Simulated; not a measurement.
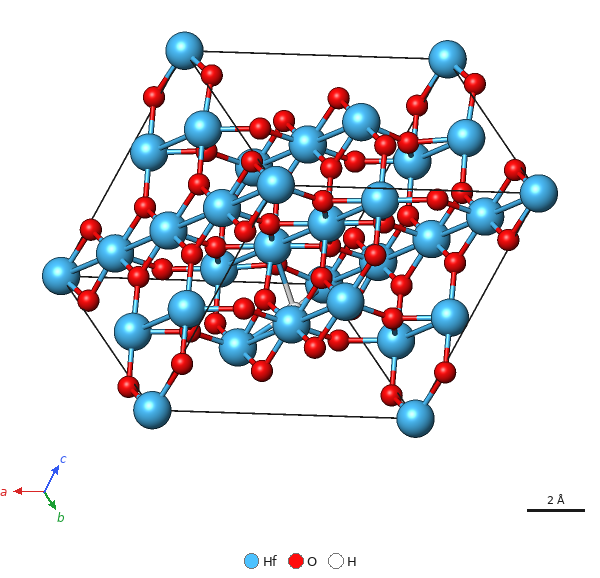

*The structure as given in the input (ball-and-stick view of the cell of the calculation, seen at an oblique angle). An atom can appear more than once, as a periodic image.*

Geometry relaxation of Hf16HO32 (charge +1) (part 1 of 3)

The run: geometry relaxation of Hf16HO32 (defect cell, 49 atoms in the cell, total charge +1). Method and program: DFT PBEsol, scalar-relativistic, plane waves, PAW, no spin polarisation.

The structure derives from a Materials Project entry. It belongs to a series of runs on one base structure; here: H interstitial, charge +1, atoms relaxed at the host's cell.

**Input file**
```yaml
crystal:
  lattice:
    - [4.8301248088, 4.8301248088, -6.4194329124]
    - [-4.8301248088, 4.8301248088, 6.4194329124]
    - [4.8301248088, -4.8301248088, 6.4194329124]
  atoms:
    - { symbol: Hf, position: [0.5013111243, 0.5010810984, 0.000633641] }
    - { symbol: Hf, position: [0.5026021915, 0.7518413025, 0.251985805] }
    - { symbol: Hf, position: [0.500972422, 0.0008638039, 0.5010805297] }
    - { symbol: Hf, position: [0.5007792731, 0.2499466828, 0.7517693196] }
    - { symbol: Hf, position: [-0.0013111243, -0.0006774833, -0.0002300259] }
    - { symbol: Hf, position: [-0.0026021915, 0.2493836135, 0.249239111] }
    - { symbol: Hf, position: [-0.000972422, 0.5001081076, 0.4998913819] }
    - { symbol: Hf, position: [-0.0007792731, 0.7509900465, 0.7491674096] }
    - { symbol: Hf, position: [0.5004474574, 0.374366359, 0.3756774833] }
    - { symbol: Hf, position: [0.4981773632, 0.6232306804, 0.6240099535] }
    - { symbol: Hf, position: [0.4997832742, 0.8739194703, 0.8748918924] }
    - { symbol: Hf, position: [0.4998554975, 0.123014195, 0.1256163865] }
    - { symbol: Hf, position: [0.0002167258, 0.8751086181, 0.3741361961] }
    - { symbol: Hf, position: [0.0001445025, 0.125760889, 0.6231586975] }
    - { symbol: Hf, position: [-0.0004474574, 0.3752300259, 0.8739189016] }
    - { symbol: Hf, position: [0.0018226368, 0.6258325904, 0.1250533172] }
    - { symbol: O, position: [0.5218355139, 0.5401908292, 0.2348397207] }
    - { symbol: O, position: [0.5011214785, 0.7781798143, 0.4739619346] }
    - { symbol: O, position: [0.5003724203, 0.0272748722, 0.7232867081] }
    - { symbol: O, position: [0.4963523318, 0.2761022656, 0.9729681993] }
    - { symbol: O, position: [1.0005579931, 0.0285590018, 0.2227700369] }
    - { symbol: O, position: [0.9964615012, 0.2767205906, 0.4696603508] }
    - { symbol: O, position: [0.9964611367, 0.5274147592, 0.7213729346] }
    - { symbol: O, position: [0.9986712536, 0.7770238369, 0.9710380238] }
    - { symbol: O, position: [0.3053511085, 0.1401602793, 0.1619957932] }
    - { symbol: O, position: [0.3031340663, 0.4020318007, 0.3983841325] }
    - { symbol: O, position: [0.3039881641, 0.6517132919, 0.6520857122] }
    - { symbol: O, position: [0.3042178798, 0.9010380654, 0.902159544] }
    - { symbol: O, position: [0.8060418246, 0.6536270654, 0.1500882021] }
    - { symbol: O, position: [0.8070602398, 0.9053396492, 0.4018011504] }
    - { symbol: O, position: [0.8057889649, 0.1522299631, 0.6527879562] }
    - { symbol: O, position: [0.8059858131, 0.4039619762, 0.9026332298] }
    - { symbol: O, position: [0.6942110351, 0.3469989913, 0.3464409982] }
    - { symbol: O, position: [0.6940141869, 0.5966474168, 0.5979761631] }
    - { symbol: O, position: [0.6939581754, 0.8440463775, 0.8475852408] }
    - { symbol: O, position: [0.6929397602, 0.0947409106, 0.0982794094] }
    - { symbol: O, position: [0.1960118359, 0.8480975481, 0.3477251278] }
    - { symbol: O, position: [0.1957821202, 0.0979416642, 0.5968201857] }
    - { symbol: O, position: [0.1946488915, 0.3566446847, 0.8348091708] }
    - { symbol: O, position: [0.1968659337, 0.5952500662, 0.0988977344] }
    - { symbol: O, position: [0.5035388633, 0.2249117979, 0.5309536225] }
    - { symbol: O, position: [0.5013287464, 0.4723667702, 0.7783525832] }
    - { symbol: O, position: [0.4994420069, 0.7222120438, 0.0280010087] }
    - { symbol: O, position: [0.5035384988, 0.9731988496, 0.2802590894] }
    - { symbol: O, position: [0.9996275797, 0.7229142878, 0.5269024519] }
    - { symbol: O, position: [1.0036476682, 0.9766158675, 0.7797499338] }
    - { symbol: O, position: [0.9781644861, 0.2130042068, 0.0183553153] }
    - { symbol: O, position: [0.9988785215, 0.472840456, 0.2770583358] }
    - { symbol: H, position: [0.25, 0.3125, 0.0625] }
  host:
    lattice:
      - [4.8301248088, 0.0, 0.0]
      - [0.0, 4.8301248088, 0.0]
      - [0.0, 0.0, 3.2097164562]
    atoms:
      - { symbol: Hf, position: [0.0, 0.0, 0.0] }
      - { symbol: Hf, position: [0.5, 0.5, 0.5] }
      - { symbol: O, position: [0.1949699035, 0.8050300965, 0.5] }
      - { symbol: O, position: [0.3050300965, 0.3050300965, 0.0] }
      - { symbol: O, position: [0.6949699035, 0.6949699035, 0.0] }
      - { symbol: O, position: [0.8050300965, 0.1949699035, 0.5] }
total_charge: 1
basis:
  ecutwfc: 420
  xc_grid: 2
kpoints:
  mp_grid: { grid: [2, 2, 2], shift: [0.5, 0.5, 0.5] }
hamiltonian:
  xc: pbesol
scf:
  occupations: { method: gaussian, width: 0.01 }
output:
  forces: true
  stress: false
  eigenvalues: true
  charged_corrections:
    defect_position: [0.25, 0.3125, 0.0625]
    epsilon: [[27.3137, 0.0, 0.0], [0.0, 27.3137, 0.0], [0.0, 0.0, 31.239]]
relax:
  adjacent_minimum: "off"
  f_tol: 0.025
  max_steps: 45
```

Hardware: 4 threads of AMD EPYC (Zen 3), 189 GiB of memory available, shared host.

Command:
```bash
dft run input.yaml --threads 4 --pin off --max-ram 10240MiB --backend cpu --events-out ev --progress --plain --runs-dir out
```

**What the program printed**
```
Engine: dft, x86_64-unknown-linux-gnu
Pseudopotentials: kind: paw
Pseudopotential: Hf, paw, valence charge 26, recommended cutoff 420 eV (normal), Hf.paw
Pseudopotential: O, paw, valence charge 6, recommended cutoff 420 eV (normal), O.paw
Pseudopotential: H, paw, valence charge 1, recommended cutoff 420 eV (normal), H.paw
Functional definition: PBEsol
  exchange = pbesol_x
  correlation = pbesol_c
Crystal: 49 atoms, lattice volume = 599.064 Å³
Basis set: ecut = 420 eV, 11689 PW (Γ), exchange–correlation on 128×128×128 points (8 copies of the dense FFT grid, shifted against one another)
Bands: 365, of which v1, the nominal top of the filled ones, is band 304 counted from 1 (303 counted from 0)
Symmetry: 4 space group operations
Space group: I-4 (ITA 82), of the structure as read, at distance tolerance 8.4e-5 Å
k-points: 3 of 8 (time reversal used)
Non-local potential: Hf, projectors of the file, l = 0: 3, l = 1: 2, l = 2: 2, l = 3: 3
Non-local potential: O, projectors of the file, l = 0: 2, l = 1: 2, l = 2: 1
Non-local potential: H, projectors of the file, l = 0: 2, l = 1: 1
PAW form: soft (Blöchl's): semilocal exchange-correlation on the pseudo side does not see the compensation charge
PAW frozen core: Hf, regenerated for the run's functional, and the local potential with it (the file was generated under x = pbe(κ = 0.804, μ = 0.2195149727645171), c = pbe(β = 0.06672455060314922))
PAW frozen core: O, regenerated for the run's functional, and the local potential with it (the file was generated under x = pbe(κ = 0.804, μ = 0.2195149727645171), c = pbe(β = 0.06672455060314922))
PAW one-centre angular grid: Hf, 590 points (default); XC on 64 Gauss nodes
PAW one-centre angular grid: O, 110 points (default); XC on 64 Gauss nodes
PAW one-centre angular grid: H, 110 points (default); XC on 64 Gauss nodes
Initial density: superposition of atomic densities (neutral atoms scaled as one to the charged cell's electrons: chi_scale 0, normalization atom), corrected by the library's trained network
Initial wavefunctions: pseudopotential atomic-orbital guess
Functional: x = pbesol(κ = 0.804, μ = 0.12345679012345678), c = pbesol(β = 0.046)
SCF iter   1: F=—  HF=-267629.782553 eV  |F-HF|=—  |Δ(HF+E_count)|=         —  Δρ=2.29e-2  dr2=4.32e0  ethr=1.77e-3  ⟨swp⟩=5.3  Hψ=3286  notcnv=0  defer=54
preconditioner: auto → Resta (q_TF=auto, 2.735 Å⁻¹)  ε∞=5.2  [insulator: Δε(μ)=2.576 eV  Ē_g=17.729 eV  σ=0.010 eV  W_gap=1.00  n_scr=196 (ndim 8)  ℏωp=36.4 eV  f_vac=0.082  D(μ)=0.00/eV (n_scr^D=0)  ε∞_Penn≈5.2]
SCF iter   2: F=—  HF=-267628.712589 eV  |F-HF|=—  |Δ(HF+E_count)|=    1.07e0  Δρ=8.29e-3  dr2=7.93e-1  ethr=7.10e-4  ⟨swp⟩=2.7  Hψ=1575  notcnv=0  defer=158
SCF iter   3: F=—  HF=-267628.486673 eV  |F-HF|=—  |Δ(HF+E_count)|=   2.26e-1  Δρ=3.71e-3  dr2=1.50e-1  ethr=1.30e-4  ⟨swp⟩=3.0  Hψ=1269  notcnv=0  defer=158
SCF iter   4: F=—  HF=-267628.441595 eV  |F-HF|=—  |Δ(HF+E_count)|=   4.51e-2  Δρ=1.64e-3  dr2=1.43e-2  ethr=2.47e-5  ⟨swp⟩=3.0  Hψ=2222  notcnv=0  defer=158
SCF iter   5: F=—  HF=-267628.441731 eV  |F-HF|=—  |Δ(HF+E_count)|=   1.37e-4  Δρ=5.94e-4  dr2=2.77e-3  ethr=2.35e-6  ⟨swp⟩=2.0  Hψ=1682  notcnv=0  defer=158
SCF iter   6: F=—  HF=-267628.440276 eV  |F-HF|=—  |Δ(HF+E_count)|=   1.46e-3  Δρ=2.20e-4  dr2=2.69e-4  ethr=4.55e-7  ⟨swp⟩=2.0  Hψ=1864  notcnv=0  defer=158
SCF iter   7: F=—  HF=-267628.440350 eV  |F-HF|=—  |Δ(HF+E_count)|=   7.47e-5  Δρ=1.30e-4  dr2=8.77e-5  ethr=4.43e-8  ⟨swp⟩=2.0  Hψ=1849  notcnv=0  defer=158
SCF iter   8: F=—  HF=-267628.440358 eV  |F-HF|=—  |Δ(HF+E_count)|=   8.03e-6  Δρ=5.64e-5  dr2=2.18e-5  ethr=1.44e-8  ⟨swp⟩=2.0  Hψ=1825  notcnv=0  defer=158
SCF iter   9: F=-267628.440356 eV  HF=-267628.440357 eV  |F-HF|=4.42e-7  |Δ(HF+E_count)|=   1.78e-6  Δρ=1.59e-5  dr2=1.71e-6  ethr=2.57e-9  ⟨swp⟩=12.0  Hψ=5005  notcnv=0
SCF 1 converged in 9 iterations: F = -267628.440356 eV  dr2 = 1.71e-6
  greatest PAW one-centre occupation: 0.999 electrons in one spin orbital (limit 2), on the Hf atom at site 7 (counted from 0), in its partial waves of l = 3
relax step   1: F+E_penalty+E_count = -267628.44035608 eV  Δ(F+E_penalty+E_count) = +0.000e0 eV  max|allowed force component| = 1.668e0 eV/Å  Δτ_max = 0.0000 Å  (9 SCF iters, dr2 threshold 1.56e-5 eV, accepted)
Initial density: handed on by an earlier stage of this run
Initial wavefunctions: those handed on with the density
iter 1 solved again at ethr=8.63e-5 eV; its pass at ethr=3.10e-3 eV (dr2=5.24e-1 eV) is discarded
SCF iter   1: F=—  HF=-267629.895154 eV  |F-HF|=—  |Δ(HF+E_count)|=         —  Δρ=1.25e-2  dr2=5.29e-1  ethr=8.63e-5  ⟨swp⟩=1.0  Hψ=3201  notcnv=0  defer=158
preconditioner: auto → Resta (q_TF=auto, 2.735 Å⁻¹)  ε∞=5.2  [insulator: Δε(μ)=3.615 eV  Ē_g=17.663 eV  σ=0.010 eV  W_gap=1.00  n_scr=196 (ndim 8)  ℏωp=36.4 eV  f_vac=0.084  D(μ)=0.00/eV (n_scr^D=0)  ε∞_Penn≈5.2]
SCF iter   2: F=—  HF=-267629.783936 eV  |F-HF|=—  |Δ(HF+E_count)|=   1.11e-1  Δρ=6.07e-3  dr2=9.96e-2  ethr=8.63e-5  ⟨swp⟩=3.0  Hψ=1843  notcnv=0  defer=158
SCF iter   3: F=—  HF=-267629.768539 eV  |F-HF|=—  |Δ(HF+E_count)|=   1.54e-2  Δρ=1.48e-3  dr2=7.49e-3  ethr=1.64e-5  ⟨swp⟩=3.0  Hψ=1953  notcnv=0  defer=158
SCF iter   4: F=—  HF=-267629.768052 eV  |F-HF|=—  |Δ(HF+E_count)|=   4.87e-4  Δρ=5.56e-4  dr2=1.30e-3  ethr=1.23e-6  ⟨swp⟩=2.0  Hψ=1839  notcnv=0  defer=158
SCF iter   5: F=—  HF=-267629.768033 eV  |F-HF|=—  |Δ(HF+E_count)|=   1.91e-5  Δρ=1.67e-4  dr2=1.62e-4  ethr=2.14e-7  ⟨swp⟩=2.0  Hψ=1569  notcnv=0  defer=158
SCF iter   6: F=-267629.768022 eV  HF=-267629.768035 eV  |F-HF|=1.24e-5  |Δ(HF+E_count)|=   2.05e-6  Δρ=6.11e-5  dr2=3.18e-5  ethr=1.64e-8  ⟨swp⟩=10.3  Hψ=5454  notcnv=0
SCF 2 converged in 6 iterations: F = -267629.768022 eV  dr2 = 3.18e-5
  greatest PAW one-centre occupation: 0.999 electrons in one spin orbital (limit 2), on the Hf atom at site 11 (counted from 0), in its partial waves of l = 3
relax step   2: F+E_penalty+E_count = -267629.76802239 eV  Δ(F+E_penalty+E_count) = -1.328e0 eV  max|allowed force component| = 6.371e-1 eV/Å  Δτ_max = 0.1974 Å  (6 SCF iters, dr2 threshold 1.00e-4 eV, accepted)
SCF iter   1: F=—  HF=-267630.106439 eV  |F-HF|=—  |Δ(HF+E_count)|=         —  Δρ=8.49e-3  dr2=1.72e-1  ethr=9.11e-4  ⟨swp⟩=4.0  Hψ=2353  notcnv=0  defer=156
preconditioner: auto → Resta (q_TF=auto, 2.735 Å⁻¹)  ε∞=5.2  [insulator: Δε(μ)=4.324 eV  Ē_g=17.678 eV  σ=0.010 eV  W_gap=1.00  n_scr=196 (ndim 8)  ℏωp=36.4 eV  f_vac=0.087  D(μ)=0.00/eV (n_scr^D=0)  ε∞_Penn≈5.2]
SCF iter   2: F=—  HF=-267630.078797 eV  |F-HF|=—  |Δ(HF+E_count)|=   2.76e-2  Δρ=4.33e-3  dr2=4.26e-2  ethr=2.84e-5  ⟨swp⟩=2.0  Hψ=1574  notcnv=0  defer=157
SCF iter   3: F=—  HF=-267630.079362 eV  |F-HF|=—  |Δ(HF+E_count)|=   5.66e-4  Δρ=1.28e-3  dr2=7.48e-3  ethr=7.00e-6  ⟨swp⟩=3.0  Hψ=1834  notcnv=0  defer=157
SCF iter   4: F=—  HF=-267630.080048 eV  |F-HF|=—  |Δ(HF+E_count)|=   6.86e-4  Δρ=3.53e-4  dr2=8.22e-4  ethr=1.23e-6  ⟨swp⟩=2.0  Hψ=1684  notcnv=0  defer=157
SCF iter   5: F=—  HF=-267630.080071 eV  |F-HF|=—  |Δ(HF+E_count)|=   2.23e-5  Δρ=9.60e-5  dr2=7.29e-5  ethr=1.35e-7  ⟨swp⟩=2.0  Hψ=1609  notcnv=0  defer=157
SCF iter   6: F=—  HF=-267630.080087 eV  |F-HF|=—  |Δ(HF+E_count)|=   1.62e-5  Δρ=5.74e-5  dr2=1.98e-5  ethr=4.17e-9  ⟨swp⟩=12.0  Hψ=5835  notcnv=0
SCF iter   7: F=-267630.080079 eV  HF=-267630.080078 eV  |F-HF|=3.37e-7  |Δ(HF+E_count)|=   8.69e-6  Δρ=1.64e-5  dr2=1.93e-6  ethr=3.25e-9  ⟨swp⟩=6.0  Hψ=3945  notcnv=0
SCF 3 converged in 7 iterations: F = -267630.080079 eV  dr2 = 1.93e-6
relax step   3: F+E_penalty+E_count = -267630.08007857 eV  Δ(F+E_penalty+E_count) = -3.121e-1 eV  max|allowed force component| = 4.058e-1 eV/Å  Δτ_max = 0.1950 Å  (7 SCF iters, dr2 threshold 2.54e-5 eV, accepted)
SCF iter   1: F=—  HF=-267630.165772 eV  |F-HF|=—  |Δ(HF+E_count)|=         —  Δρ=3.97e-3  dr2=4.66e-2  ethr=2.14e-5  ⟨swp⟩=3.0  Hψ=2703  notcnv=0  defer=157
preconditioner: auto → Resta (q_TF=auto, 2.735 Å⁻¹)  ε∞=5.2  [insulator: Δε(μ)=4.285 eV  Ē_g=17.674 eV  σ=0.010 eV  W_gap=1.00  n_scr=196 (ndim 8)  ℏωp=36.4 eV  f_vac=0.086  D(μ)=0.00/eV (n_scr^D=0)  ε∞_Penn≈5.2]
SCF iter   2: F=—  HF=-267630.154475 eV  |F-HF|=—  |Δ(HF+E_count)|=   1.13e-2  Δρ=1.88e-3  dr2=8.21e-3  ethr=7.66e-6  ⟨swp⟩=2.0  Hψ=1286  notcnv=0  defer=157
SCF iter   3: F=—  HF=-267630.154273 eV  |F-HF|=—  |Δ(HF+E_count)|=   2.02e-4  Δρ=5.27e-4  dr2=8.93e-4  ethr=1.35e-6  ⟨swp⟩=2.0  Hψ=1828  notcnv=0  defer=157
SCF iter   4: F=—  HF=-267630.154199 eV  |F-HF|=—  |Δ(HF+E_count)|=   7.37e-5  Δρ=1.72e-4  dr2=1.31e-4  ethr=1.47e-7  ⟨swp⟩=2.0  Hψ=1658  notcnv=0  defer=157
SCF iter   5: F=-267630.154199 eV  HF=-267630.154203 eV  |F-HF|=3.86e-6  |Δ(HF+E_count)|=   3.92e-6  Δρ=4.29e-5  dr2=1.32e-5  ethr=3.95e-9  ⟨swp⟩=10.7  Hψ=5345  notcnv=0
SCF 4 converged in 5 iterations: F = -267630.154199 eV  dr2 = 1.32e-5
  greatest PAW one-centre occupation: 0.999 electrons in one spin orbital (limit 2), on the Hf atom at site 1 (counted from 0), in its partial waves of l = 3
relax step   4: F+E_penalty+E_count = -267630.15419948 eV  Δ(F+E_penalty+E_count) = -7.412e-2 eV  max|allowed force component| = 1.539e-1 eV/Å  Δτ_max = 0.0340 Å  (5 SCF iters, dr2 threshold 2.40e-5 eV, accepted)
SCF iter   1: F=—  HF=-267630.165910 eV  |F-HF|=—  |Δ(HF+E_count)|=         —  Δρ=1.73e-3  dr2=8.70e-3  ethr=1.47e-5  ⟨swp⟩=3.0  Hψ=2056  notcnv=0  defer=157
preconditioner: auto → Resta (q_TF=auto, 2.735 Å⁻¹)  ε∞=5.2  [insulator: Δε(μ)=4.285 eV  Ē_g=17.672 eV  σ=0.010 eV  W_gap=1.00  n_scr=196 (ndim 8)  ℏωp=36.4 eV  f_vac=0.086  D(μ)=0.00/eV (n_scr^D=0)  ε∞_Penn≈5.2]
SCF iter   2: F=—  HF=-267630.163918 eV  |F-HF|=—  |Δ(HF+E_count)|=   1.99e-3  Δρ=8.41e-4  dr2=1.83e-3  ethr=1.43e-6  ⟨swp⟩=2.0  Hψ=1286  notcnv=0  defer=157
SCF iter   3: F=—  HF=-267630.165019 eV  |F-HF|=—  |Δ(HF+E_count)|=   1.10e-3  Δρ=1.88e-4  dr2=1.35e-4  ethr=3.01e-7  ⟨swp⟩=2.0  Hψ=1828  notcnv=0  defer=157
SCF iter   4: F=—  HF=-267630.165020 eV  |F-HF|=—  |Δ(HF+E_count)|=   4.79e-7  Δρ=8.94e-5  dr2=4.41e-5  ethr=2.22e-8  ⟨swp⟩=2.0  Hψ=1658  notcnv=0  defer=157
SCF iter   5: F=-267630.165013 eV  HF=-267630.165013 eV  |F-HF|=1.20e-7  |Δ(HF+E_count)|=   6.38e-6  Δρ=1.94e-5  dr2=1.99e-6  ethr=5.60e-10  ⟨swp⟩=9.7  Hψ=5498  notcnv=0
SCF 5 converged in 5 iterations: F = -267630.165013 eV  dr2 = 1.99e-6
  greatest PAW one-centre occupation: 0.999 electrons in one spin orbital (limit 2), on the Hf atom at site 5 (counted from 0), in its partial waves of l = 3
relax step   5: F+E_penalty+E_count = -267630.16501339 eV  Δ(F+E_penalty+E_count) = -1.081e-2 eV  max|allowed force component| = 3.828e-2 eV/Å  Δτ_max = 0.0131 Å  (5 SCF iters, dr2 threshold 3.40e-6 eV, accepted)
```

Run time: the PBEsol relaxation behind this (49 atoms in its input) needed 6.5 min of wall time on 4 threads of AMD EPYC (Zen 3). The machine was shared, and the program was a development build.
